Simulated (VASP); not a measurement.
# FePSe3: structure and properties in VASP, part 2 of 5

What structure and properties does r2SCAN give FePSe3, and how near are they to the measured ones? The start is a computed cell from the Materials Project.

VASP 6.6.1; r2SCAN, spin-polarised from a ferromagnetic start; plane waves and PAW (Fe, P, Se).

So far: Starting point; Relaxing cell and atoms (r2SCAN).

**2. Relaxing cell and atoms (r2SCAN) (continued)**

Parts of OUTCAR (step 2):

```text
ion  position               nearest neighbor table
   1  0.165  0.165  0.165-   5 2.40   6 2.40   7 2.40   8 2.41  10 2.41   9 2.41
   2  0.835  0.835  0.835-   8 2.40   9 2.40  10 2.40   5 2.41   7 2.41   6 2.41
   3  0.443  0.443  0.443-   4 2.17   7 2.35   6 2.35   5 2.35
   4  0.557  0.557  0.557-   3 2.17  10 2.35   9 2.35   8 2.35
   5  0.799  0.046  0.431-   3 2.35   1 2.40   2 2.41
   6  0.046  0.431  0.799-   3 2.35   1 2.40   2 2.41
   7  0.431  0.799  0.046-   3 2.35   1 2.40   2 2.41
   8  0.201  0.954  0.569-   4 2.35   2 2.40   1 2.41
   9  0.954  0.569  0.201-   4 2.35   2 2.40   1 2.41
  10  0.569  0.201  0.954-   4 2.35   2 2.40   1 2.41

  LATTYP: Found a trigonal (rhomboedric) cell.
 ALAT       =     7.2764425585
 COS(alpha) =     0.6409409893

 Subroutine GETGRP returns: Found  6 space group operations
 (whereof  6 operations were pure point group operations)

The static configuration has the point symmetry S_6 .

 Found     23 irreducible k-points:

   k-points           NKPTS =     23   k-points in BZ     NKDIM =     23   number of bands    NBANDS=     50

   dimension x,y,z NGX =    48 NGY =   48 NGZ =   48
   dimension x,y,z NGXF=    96 NGYF=   96 NGZF=   96

   ENCUT  =  400.0 eV  29.40 Ry    5.42 a.u.  11.87 11.87 11.87*2*pi/ulx,y,z

   NELECT =      62.0000    total number of electrons

 k-points in reciprocal lattice and weights: Automatic mesh
   0.00000000  0.00000000  0.00000000       0.008
   0.20000000  0.00000000 -0.00000000       0.048
   0.40000000 -0.00000000 -0.00000000       0.048
   0.20000000  0.20000000 -0.00000000       0.048
   0.40000000  0.20000000 -0.00000000       0.048
  -0.40000000  0.00000000 -0.20000000       0.048
  -0.40000000  0.20000000  0.00000000       0.048
   0.40000000 -0.00000000 -0.20000000       0.048
  -0.20000000  0.20000000  0.00000000       0.048
[...]
0.40000000  0.40000000  0.40000000       0.016
  -0.40000000  0.40000000  0.40000000       0.048

 average (electrostatic) potential at core
       1 -51.6392       2 -51.6392       3 -90.1494       4 -90.1494       5 -59.3709
       6 -59.3709       7 -59.3709       8 -59.3709       9 -59.3709      10 -59.3709

 E-fermi :   3.6074

 spin component 1
 k-point     1 :       0.0000    0.0000    0.0000
  band No.  band energies     occupation
    ...
     31       2.0310      1.00000
     32       2.4072      1.00000
     33       2.4072      1.00000
     34       3.0978      1.00000
     35       3.0978      1.00000
     36       5.0833      0.00000
     37       5.4080      0.00000
     38       6.1403      0.00000
     39       6.1403      0.00000
     40       6.6317      0.00000
    ...

 k-point     2 :       0.2000    0.0000   -0.0000
  band No.  band energies     occupation
    ...
     31       1.7071      1.00000
     32       2.3885      1.00000
     33       2.5189      1.00000
     34       2.6692      1.00000
     35       3.0317      1.00000
     36       5.5704      0.00000
     37       5.6869      0.00000
     38       6.2178      0.00000
     39       6.3097      0.00000
     40       6.5563      0.00000
    ...

 k-point     3 :       0.4000   -0.0000   -0.0000
  band No.  band energies     occupation
    ...
     31       1.8002      1.00000
     32       2.1216      1.00000
     33       2.4459      1.00000
     34       2.8588      1.00000
     35       2.9321      1.00000
     36       5.5757      0.00000
     37       5.6088      0.00000
     38       5.9450      0.00000
     39       6.4059      0.00000
     40       6.6626      0.00000
    ...

 k-point     4 :       0.2000    0.2000   -0.0000
  band No.  band energies     occupation
    ...
     31       1.6798      1.00000
     32       2.3740      1.00000
     33       2.5746      1.00000
     34       2.6539      1.00000
     35       2.9681      1.00000
     36       5.5692      0.00000
     37       5.7237      0.00000
     38       6.1669      0.00000
     39       6.3621      0.00000
     40       6.6531      0.00000
    ...

 k-point     5 :       0.4000    0.2000   -0.0000
  band No.  band energies     occupation
    ...
     31       1.6222      1.00000
     32       1.7919      1.00000
     33       2.6677      1.00000
     34       2.8096      1.00000
     35       2.9804      1.00000
     36       5.3724      0.00000
     37       5.5301      0.00000
     38       6.1230      0.00000
     39       6.4332      0.00000
     40       6.7139      0.00000
    ...

 k-point     6 :      -0.4000    0.0000   -0.2000
  band No.  band energies     occupation
    ...
     31       1.6528      1.00000
     32       2.1224      1.00000
     33       2.4465      1.00000
     34       2.8326      1.00000
     35       2.9759      1.00000
     36       5.3225      0.00000
     37       5.5354      0.00000
     38       6.2537      0.00000
     39       6.4941      0.00000
     40       6.7010      0.00000
    ...

  Total       -0.0064224     -0.0064224      0.0904792      0.0000002      0.0000000      0.0000000
  in kB       -0.0443355     -0.0443355      0.6245993      0.0000012      0.0000000      0.0000000
  external PRESSURE =       0.1786427 kB  Pullay stress =       0.0000000 kB

  energy-cutoff  :      400.00
  volume of cell :      232.09
      direct lattice vectors                 reciprocal lattice vectors
     3.133725048  1.809255538  6.822531353     0.159554586  0.092118809  0.048857721
    -3.133723782  1.809257731  6.822531353    -0.159554521  0.092118920  0.048857721
    -0.000001266 -3.618513269  6.822531353    -0.000000064 -0.184237729  0.048857721

 POSITION                                       TOTAL-FORCE (eV/Angst)
 -----------------------------------------------------------------------------------
     -0.00000     -0.00000      3.41196         0.000000      0.000000     -0.002439
     -0.00000      0.00000     17.05563        -0.000000     -0.000000      0.002439
     -0.00000      0.00000      9.13394         0.000000      0.000000     -0.005393
     -0.00000      0.00000     11.33365        -0.000000     -0.000000      0.005393
      2.13327      0.00029      8.59575        -0.000701      0.006739      0.001009
     -1.06638     -1.84761      8.59575         0.006187     -0.002762      0.001009
     -1.06689      1.84732      8.59575        -0.005486     -0.003977      0.001009
     -2.13327     -0.00029     11.87184         0.000701     -0.006739     -0.001009
      1.06638      1.84761     11.87184        -0.006187      0.002762     -0.001009
      1.06689     -1.84732     11.87184         0.005486      0.003977     -0.001009
 -----------------------------------------------------------------------------------
    total drift:                                0.000000     -0.000000     -0.000000

  FREE ENERGIE OF THE ION-ELECTRON SYSTEM (eV)
  ---------------------------------------------------
  free  energy   TOTEN  =      -134.9731561420 eV

  energy  without entropy=     -134.9688203044  energy(sigma->0) =     -134.97098822

 reached required accuracy - stopping structural energy minimisation

 total charge
# of ion       s       p       d       tot
------------------------------------------
    1        0.308   0.334   6.018   6.660
    2        0.308   0.334   6.018   6.660
    3        1.009   1.402   0.000   2.411
    4        1.009   1.402   0.000   2.411
    5        1.476   2.370   0.050   3.896
    6        1.476   2.370   0.050   3.896
    7        1.476   2.370   0.050   3.896
    8        1.476   2.370   0.050   3.896
    9        1.476   2.370   0.050   3.896
   10        1.476   2.370   0.050   3.896
--------------------------------------------------
tot         11.488  17.691  12.337  41.515

 magnetization (x)
# of ion       s       p       d       tot
------------------------------------------
    1        0.030   0.019   3.446   3.495
    2        0.030   0.019   3.446   3.495
    3       -0.007  -0.003   0.000  -0.010
    4       -0.007  -0.003   0.000  -0.010
    5        0.009   0.089   0.000   0.098
    6        0.009   0.089   0.000   0.098
    7        0.009   0.089   0.000   0.098
    8        0.009   0.089   0.000   0.098
    9        0.009   0.089   0.000   0.098
   10        0.009   0.089   0.000   0.098
--------------------------------------------------
tot          0.103   0.565   6.894   7.562

[... 6 further parts left out ...]
```

CONTCAR:

```
FePSe3
   1.00000000000000
     3.1337250482935279    1.8092555377765032    6.8225313530058980
    -3.1337237818119297    1.8092577313869804    6.8225313530058980
    -0.0000012664815994   -3.6185132691634836    6.8225313530058980
  Fe              P               Se
     2     2     6
Direct
     0.1667007289062886    0.1667007289062886    0.1667007289062886
     0.8332992710937116    0.8332992710937116    0.8332992710937116
     0.4462636254319512    0.4462636254319512    0.4462636254319512
     0.5537363745680489    0.5537363745680489    0.5537363745680489
     0.7603686243096585    0.0796234585527798    0.4199145506063120
     0.0796234585527801    0.4199145506063127    0.7603686243096579
     0.4199145506063118    0.7603686243096578    0.0796234585527808
     0.2396313756903413    0.9203765414472203    0.5800854493936877
     0.9203765414472201    0.5800854493936872    0.2396313756903422
     0.5800854493936883    0.2396313756903420    0.9203765414472194
```

The magnetic state follows from one typed start and may not be the lowest. Experiment finds antiferromagnetic order in this phase (below 122 K, arxiv:2207.08589), so this ferromagnetic run describes another state. The bonds form layers, held to each other by dispersion, which r2SCAN holds only at short range, so the spacing between them may come out too wide. This mesh shows a gap, but another run on the same cell finds none, so it misses the points where the bands meet. The PAW data sets were made with PBE, which is usual practice but a small mismatch for other functionals. After so large a change of volume the plane waves of the start cell no longer fit, so the final stress carries a basis-set error. The run keeps the 6 symmetry operations of its start, so it cannot find a distortion of lower symmetry.

The steps of the relaxation (22 of 42):

| step | energy less that of the first step (eV) | largest force (eV/Å) | pressure (GPa) | volume (Å³) |
| --- | --- | --- | --- | --- |
| 1 | 0.0000 | 0.7793 | 2.99 | 208.96 |
| 3 | -0.1344 | 0.5764 | -0.89 | 217.93 |
| 5 | -0.3896 | 0.7310 | -1.02 | 218.93 |
| 7 | -0.3849 | 3.0524 | 7.67 | 221.84 |
| 9 | -1.0053 | 1.8458 | 4.20 | 220.51 |
| 11 | -1.0576 | 2.0006 | 4.13 | 222.31 |
| 13 | -1.1064 | 1.9946 | 3.76 | 223.76 |
| 15 | -1.3828 | 1.3030 | 0.70 | 230.90 |
| 17 | -1.4431 | 0.6867 | -1.21 | 236.27 |
| 19 | -1.4874 | 0.0885 | -0.53 | 233.92 |
| 21 | -1.4926 | 0.2041 | -0.23 | 232.93 |
| 22 | -1.4977 | 0.1101 | -0.08 | 232.49 |
| 24 | -1.5022 | 0.1231 | 0.26 | 231.58 |
| 26 | -1.5054 | 0.0489 | -0.26 | 232.46 |
| 28 | -1.5063 | 0.0328 | -0.06 | 232.00 |
| 30 | -1.5065 | 0.0416 | -0.02 | 231.73 |
| 32 | -1.5065 | 0.0488 | 0.03 | 231.69 |
| 34 | -1.5067 | 0.0233 | 0.04 | 231.66 |
| 36 | -1.5068 | 0.0122 | 0.06 | 231.58 |
| 38 | -1.5068 | 0.0190 | -0.04 | 231.94 |
| 40 | -1.5068 | 0.0137 | -0.02 | 231.83 |
| 42 | -1.5070 | 0.0069 | 0.02 | 232.09 |

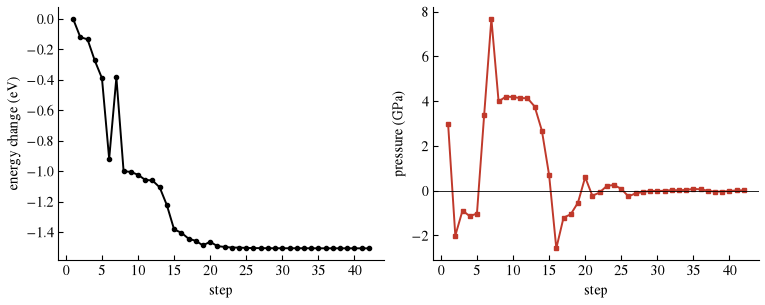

Energy and pressure along the relaxation.

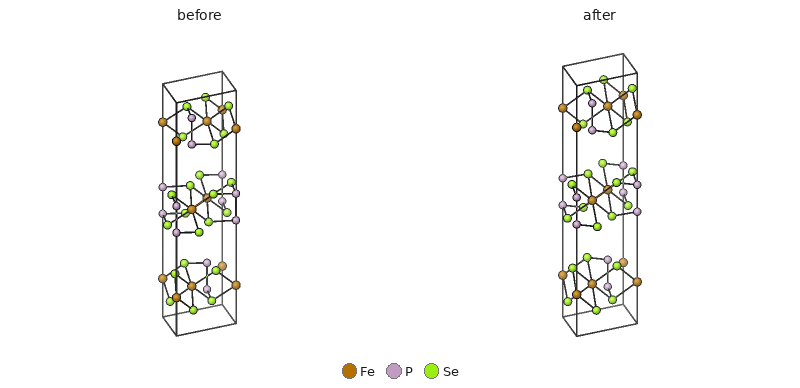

Before and after, at one scale. Bonds to atoms that aren't drawn are left out.

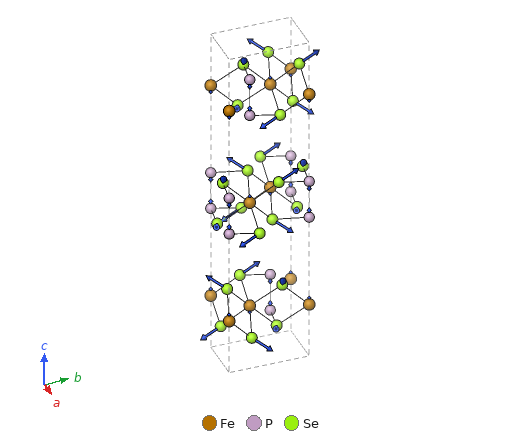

Displacements in the relaxation, exaggerated, measured against the changing cell; the longest in the cell stands for 0.25 Å. Bonds to atoms that aren't drawn are left out. Some periodic images of atoms are drawn too.

| conventional cell, symmetrised | before | after | change |
| --- | --- | --- | --- |
| a (Å) | 6.166 | 6.267 | +1.6 % |
| b (Å) | 6.166 | 6.267 | +1.6 % |
| c (Å) | 19.038 | 20.468 | +7.5 % |
| volume (Å³/atom) | 20.90 | 23.21 | +11.1 % |

The atoms that moved most (Å, as changes of fractional coordinates times the final cell):

```
atom      dx      dy      dz  length
 Se9  -0.140  -0.180   0.105   0.251
 Se6   0.140   0.180  -0.105   0.251
 Se8   0.226  -0.032   0.105   0.251
 Se5  -0.226   0.032  -0.105   0.251
Se10  -0.085   0.212   0.105   0.251
 Se7   0.085  -0.212  -0.105   0.251
  P3   0.000   0.000   0.067   0.067
  P4   0.000   0.000  -0.067   0.067
```

Final coordinates:

```xyz
10
Lattice="3.1337 1.8093 6.8225 -3.1337 1.8093 6.8225 0.0000 -3.6185 6.8225" Properties=species:S:1:pos:R:3 pbc="T T T"
Fe    0.0000    0.0000    3.4120
Fe    0.0000    0.0000   17.0556
P     0.0000    0.0000    9.1339
P     0.0000    0.0000   11.3337
Se    2.1333    0.0003    8.5958
Se   -1.0664   -1.8476    8.5958
Se   -1.0669    1.8473    8.5958
Se   -2.1333   -0.0003   11.8718
Se    1.0664    1.8476   11.8718
Se    1.0669   -1.8473   11.8718
```

This step gave:

- electrons: 62
- bands: 50
- irreducible k-points: 23
- symmetry operations: 6
- free energy (TOTEN): -134.9732 eV
- energy at zero smearing: -134.9710 eV
- Fermi energy: 3.607 eV
- pressure: 0.01786 GPa
- moment of the cell, from the last line of the log: 8 μB
- SCF cycles over all ionic steps: 363

Spin moment in the PAW sphere by atom:

```
atom  spin moment in the PAW sphere (μB)
 Fe1                                3.50
 Fe2                                3.50
  P3                               -0.01
  P4                               -0.01
 Se5                                0.10
 Se6                                0.10
 Se7                                0.10
 Se8                                0.10
 Se9                                0.10
Se10                                0.10
```

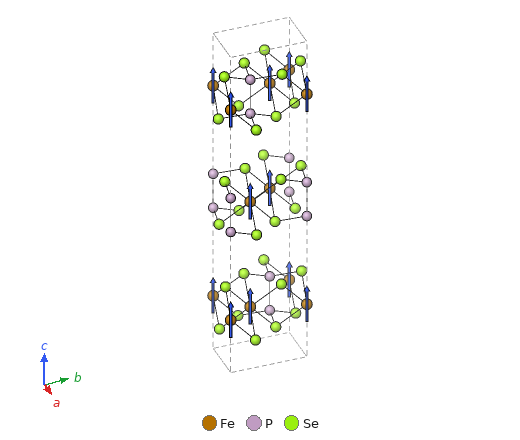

Spin moment in the PAW sphere as arrows, the longest 3.50 μB. Up and down stand for the sign. Arrows give size and sign along the axis of quantisation, drawn up and down the page. Some periodic images of atoms are drawn too.

It ends with a largest force of 0.007 eV/Å and a pressure of 0.02 GPa.

Wall times in the study that this comes from, which may hold more runs than are used here (VASP, r2SCAN, spin-polarised, FePSe3, 10 atoms, cutoff 400 eV), all on 8 MPI ranks of Intel Xeon 6975P-C (Granite Rapids), shared host:

| run | k-mesh | wall time |
| --- | --- | --- |
| cell relaxation | 5×5×5 | 74 min |
| cell relaxation | 4×4×4 | 2.9 min |
| SCF | 4×4×4 | 2.8 min |
| SCF and bands | 4×4×4 | 13 min |
| SCF and DOS | 6×6×6 | 8.1 min |

[end of part 2 of 5]

[Lines on the potential files, build, host, timing and source positions are cut from VASP's logs without a mark.]

[Logs are printed without paths, hosts, clocks, repeated set-up lines and the standing remarks that a program may print on its own settings, such as how far it seeks lower states.]

[Hosts, paths, dates, database ids (printed as entryN), source tags and the programs' standing remarks are cut or masked in the printed files.]

[A measured line is paired with the nearest computed mode of its activity, which favours agreement.]

[In band tables of VASP the shares of atoms and orbitals are scaled to a sum of 1 inside the atoms' spheres.]
